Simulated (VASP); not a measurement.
# Density of states of GdPd₃

GdPd₃ (space group Pm3̄m, No. 221), a = 4.104 Å. Calculated in VASP with the r²SCAN+U functional (10 × 10 × 10 k-points). An effective U acts on Gd f (5 eV). Moments: Gd 6.9 μB, half of them up and half down, so that they cancel; whether another order lies lower isn't shown here. Projections count the spheres around the atoms, so they don't add up to the total; percentages are shares of the projected part. Zero is the Fermi level.

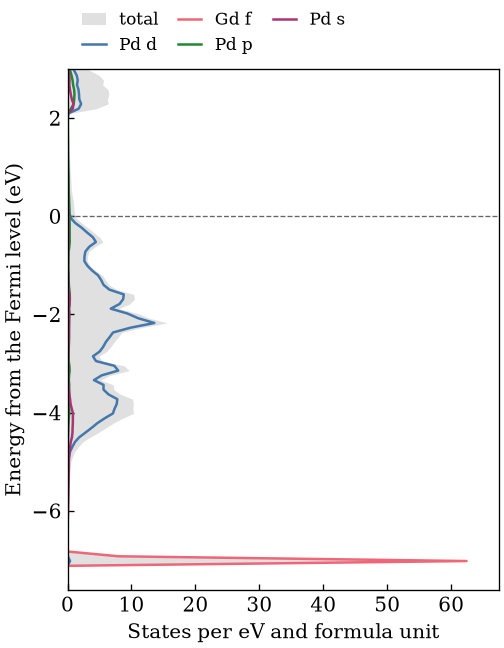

At the Fermi level lie 1.1 states per eV and formula unit, mostly Pd d (69 %) with Pd p (23 %). The tallest filled peak in the plot stands near −7.0 eV and is almost purely Gd f (98 %).

Run time: 11 min on 8 MPI ranks of Intel Xeon 6975P-C (Granite Rapids), shared host (VASP, SCF and DOS, r2SCAN+U+rVV10, spin-polarised, GdPd3, 8 atoms, k-mesh 10×10×10, cutoff 450 eV).
